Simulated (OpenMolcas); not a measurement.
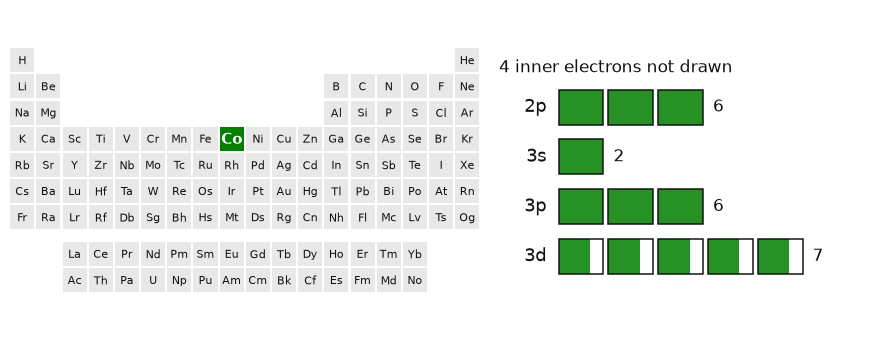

Figure 1. Left, the place of cobalt in the periodic table; right, the outer shells of the leading configuration of the lowest level: a box for each of the 2l + 1 orbitals, shaded by the share of the shell that is filled, with the electron count at the right.

# Co²⁺: multiconfigurational calculation

System: Co²⁺, among 6 point charges of −2 e at 2.23 Å, octahedron (Oh), whose field is part of the energies.
Method: state-averaged SS-CASPT2, IPEA shift 0.25, imaginary shift 0.1 hartree, closed shells 3s 3p correlated, active space 7 electrons in the shell 3d, basis ANO-RCC-VDZP, DKH2 scalar Hamiltonian, spin-orbit coupling by RASSI with atomic mean-field integrals (OpenMolcas).

**Input**
```
&GATEWAY
Coord
1

Co 0.0 0.0 0.0
Basis=ANO-RCC-VDZP
Group=XYZ
NoMove
AngMom=0.0 0.0 0.0
AMFI
XField
3 Angstrom 0
2.230000 0.000000 0.000000 -2.000000
0.000000 2.230000 0.000000 -2.000000
0.000000 0.000000 2.230000 -2.000000
&SEWARD
&RASSCF
FileOrb=start.orb
Symmetry=1
Spin=4
nActEl=7 0 0
Inactive=3 6
Ras2=5 0
CIRoot=10 10 1
SDav=10
CIMx=300
Iter=120 100
PrWF=0.3
OrbListing=Nothing
MaxOrb=0
>>> COPY $Project.JobIph JOB001
&RASSCF
FileOrb=start.orb
Symmetry=1
Spin=2
nActEl=7 0 0
Inactive=3 6
Ras2=5 0
CIRoot=40 40 1
SDav=40
CIMx=300
Iter=120 100
PrWF=0.3
OrbListing=Nothing
MaxOrb=0
>>> COPY $Project.JobIph JOB002
&RASSI
NrOfJobIphs=2 10 40
1 2 3 4 5 6 7 8 9 10
1 2 3 4 5 6 7 8 9 10 11 12 13 14 15 16 17 18 19 20 21 22 23 24 25 26 27
28 29 30 31 32 33 34 35 36 37 38 39 40
IphNames
JOB001
JOB002
EJob
SpinOrbit
DIPRint=1.0
SOCoupling=1000.0
Subsets=2
Property=9
'ANGMOM' 1 'ANGMOM' 2 'ANGMOM' 3 'MLTPL  1' 1 'MLTPL  1' 2 'MLTPL  1' 3
'AMFI' 1 'AMFI' 2 'AMFI' 3
SOProperty=3
'ANGMOM' 1 'ANGMOM' 2 'ANGMOM' 3
>>> COPY JOB001 $Project.JobIph
&CASPT2
Multistate=10 1 2 3 4 5 6 7 8 9 10
NoMult
Frozen=2 3
IPEA=0.25
Imaginary=0.1
MaxIter=60
WThr=0.0 0.3 0.05
PrWF=0.5
NoMix
>>> COPY JOB002 $Project.JobIph
&CASPT2
Multistate=40 1 2 3 4 5 6 7 8 9 10 11 12 13 14 15 16 17 18 19 20 21 22
23 24 25 26 27 28 29 30 31 32 33 34 35 36 37 38 39 40
NoMult
Frozen=2 3
IPEA=0.25
Imaginary=0.1
MaxIter=60
WThr=0.0 0.3 0.05
PrWF=0.5
NoMix
```

The file start.orb holds starting orbitals from an earlier step. A driver script formed the levels outside the program, from RASSI's spin-orbit matrix and the CASPT2 energies (for multi-state variants, the effective Hamiltonian), averaged over the components of each term or state. The log and the time are those of the CASPT2 step.

Launched with:
```bash
OMP_NUM_THREADS=1 MOLCAS_MEM=1689 MOLCAS_PROJECT=a pymolcas a.inp > a.log  # once for each step of the input, in one work folder
```

**Log (extracts)**
```
--- CASPT2 ---
Orbital specifications:
      -----------------------

      Symmetry species                           1   2
                                                ag  au
      Frozen orbitals                            2   3
      Inactive orbitals                          1   3
      Active orbitals                            5   0
      Secondary orbitals                         7  13
      Deleted orbitals                           0   0
      Number of basis functions                 15  19
Type of calculation                        SS-CASPT2
      Fock operator                              state-specific
      IPEA shift                                 0.25
      Real shift                                 0.00
      Imaginary shift                            0.10
      The input orbitals will be transformed to quasi-canonical
Reference energy:       -1396.7144809751
      E2 (Non-variational):      -0.3942930817
      Shift correction:          -0.0001425280
      E2 (Variational):          -0.3944356098
      Total energy:           -1397.1089165848
      Residual norm:              0.0000006277
      Reference weight:           0.93778
      Contributions to the CASPT2 correlation energy
      Active & Virtual Only:         -0.1644074120
      One Inactive Excited:          -0.1691708266
      Two Inactive Excited:          -0.0607148432
Reference energy:       -1396.7144809751
      E2 (Non-variational):      -0.3941194393
      Shift correction:          -0.0001418721
      E2 (Variational):          -0.3942613115
      Total energy:           -1397.1087422865
      Residual norm:              0.0000006518
      Reference weight:           0.93786
      Contributions to the CASPT2 correlation energy
      Active & Virtual Only:         -0.1642930613
      One Inactive Excited:          -0.1691253379
      Two Inactive Excited:          -0.0607010401
::    CASPT2 Root  1     Total energy:  -1397.10891658
::    CASPT2 Root  2     Total energy:  -1397.10874229
::    CASPT2 Root  3     Total energy:  -1397.10879231
::    CASPT2 Root  4     Total energy:  -1397.09379902
::    CASPT2 Root  5     Total energy:  -1397.09312525
::    CASPT2 Root  6     Total energy:  -1397.09497188
::    CASPT2 Root  7     Total energy:  -1397.07237609
::    CASPT2 Root  8     Total energy:  -1397.02438742
::    CASPT2 Root  9     Total energy:  -1397.02426450
::    CASPT2 Root 10     Total energy:  -1397.02421240
--- CASPT2 ---
Orbital specifications:
      -----------------------

      Symmetry species                           1   2
                                                ag  au
      Frozen orbitals                            2   3
      Inactive orbitals                          1   3
      Active orbitals                            5   0
      Secondary orbitals                         7  13
      Deleted orbitals                           0   0
      Number of basis functions                 15  19
Type of calculation                        SS-CASPT2
      Fock operator                              state-specific
      IPEA shift                                 0.25
      Real shift                                 0.00
      Imaginary shift                            0.10
      The input orbitals will be transformed to quasi-canonical
Reference energy:       -1396.6296343029
      E2 (Non-variational):      -0.4001762236
      Shift correction:          -0.0001435107
      E2 (Variational):          -0.4003197342
      Total energy:           -1397.0299540371
      Residual norm:              0.0000002219
      Reference weight:           0.93732
      Contributions to the CASPT2 correlation energy
      Active & Virtual Only:         -0.1666149242
      One Inactive Excited:          -0.1716480363
      Two Inactive Excited:          -0.0619132631
Reference energy:       -1396.6296343028
      E2 (Non-variational):      -0.4002674693
      Shift correction:          -0.0001435863
      E2 (Variational):          -0.4004110556
      Total energy:           -1397.0300453585
      Residual norm:              0.0000001569
      Reference weight:           0.93729
      Contributions to the CASPT2 correlation energy
      Active & Virtual Only:         -0.1666233483
      One Inactive Excited:          -0.1717307545
      Two Inactive Excited:          -0.0619133665
::    CASPT2 Root  1     Total energy:  -1397.02995404
::    CASPT2 Root  2     Total energy:  -1397.03004536
::    CASPT2 Root  3     Total energy:  -1397.02640334
::    CASPT2 Root  4     Total energy:  -1397.02639321
::    CASPT2 Root  5     Total energy:  -1397.02622671
::    CASPT2 Root  6     Total energy:  -1397.02556830
::    CASPT2 Root  7     Total energy:  -1397.02548745
::    CASPT2 Root  8     Total energy:  -1397.02549446
::    CASPT2 Root  9     Total energy:  -1397.02035578
::    CASPT2 Root 10     Total energy:  -1397.00979993
::    CASPT2 Root 11     Total energy:  -1397.01019186
::    CASPT2 Root 12     Total energy:  -1397.01011563
::    CASPT2 Root 13     Total energy:  -1396.99527753
::    CASPT2 Root 14     Total energy:  -1396.99538262
::    CASPT2 Root 15     Total energy:  -1396.99549324
::    CASPT2 Root 16     Total energy:  -1396.99526876
::    CASPT2 Root 17     Total energy:  -1396.99536636
::    CASPT2 Root 18     Total energy:  -1396.99549348
::    CASPT2 Root 19     Total energy:  -1396.98914695
::    CASPT2 Root 20     Total energy:  -1396.98887318
::    CASPT2 Root 21     Total energy:  -1396.98221964
::    CASPT2 Root 22     Total energy:  -1396.98223147
::    CASPT2 Root 23     Total energy:  -1396.98233048
::    CASPT2 Root 24     Total energy:  -1396.98941943
::    CASPT2 Root 25     Total energy:  -1396.98911615
::    CASPT2 Root 26     Total energy:  -1396.98502256
::    CASPT2 Root 27     Total energy:  -1396.98502422
::    CASPT2 Root 28     Total energy:  -1396.98493124
::    CASPT2 Root 29     Total energy:  -1396.92452869
::    CASPT2 Root 30     Total energy:  -1396.92451083
```

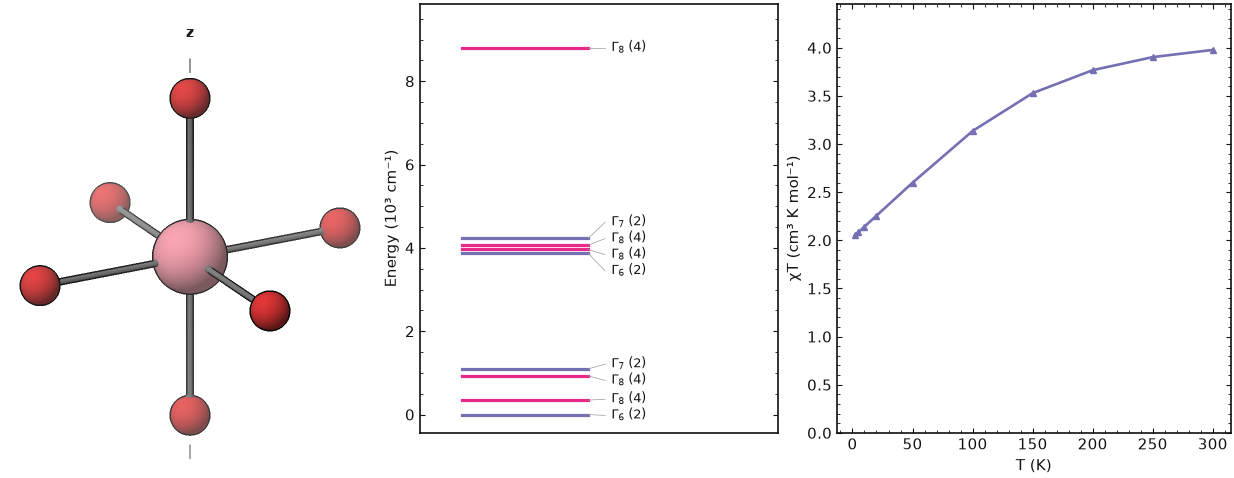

Figure 2. Co²⁺ (3d⁷) among 6 point charges of −2 e at 2.23 Å, arranged as: octahedron (Oh), with its levels and susceptibility. Labels give the representation in O, Td, D4 or D3 as the site allows (double group for half-integer spin) where it could be assigned and, in brackets, the degeneracy; spin-free states, where drawn, share the zero of the spin-orbit levels. Powder susceptibility by Van Vleck's formula. The ground level is Γ₆, a Kramers doublet, 100 % from states of spin multiplicity 4. Its principal g values are 4.65, 4.65 and 4.65, isotropic. The next level lies at 346 cm⁻¹ (Γ₈). χT is 2.05 cm³ K mol⁻¹ at 2 K and 3.98 at 300 K, an effective moment of 5.64 μB.

**Key numbers**

- outcome: converged; degenerate states are split by up to 405 cm⁻¹
- energy of the lowest spin-free term: −1397.10882 hartree
- energy of the lowest spin-orbit level: −1397.11218 hartree
- CASPT2 correlation energy: −0.3943 hartree
- largest spread among components of a term: 405.3 cm⁻¹
- lowest reference weight: 0.931
- hardware: 1 thread of Arm Neoverse V1, 24 GiB of memory available, shared host
- wall time: 3.2 s

**Remarks**

The components of ⁴T2, which symmetry makes degenerate, are split by 405 cm⁻¹ in CASPT2, and those of 4 more by over 50 cm⁻¹. This is an artefact; the levels of such states rest on averages and are uncertain by about as much. To bear in mind: point charges lack covalency, field too small at true ligand charges; small active space favours high spin, ground spin may be wrong.
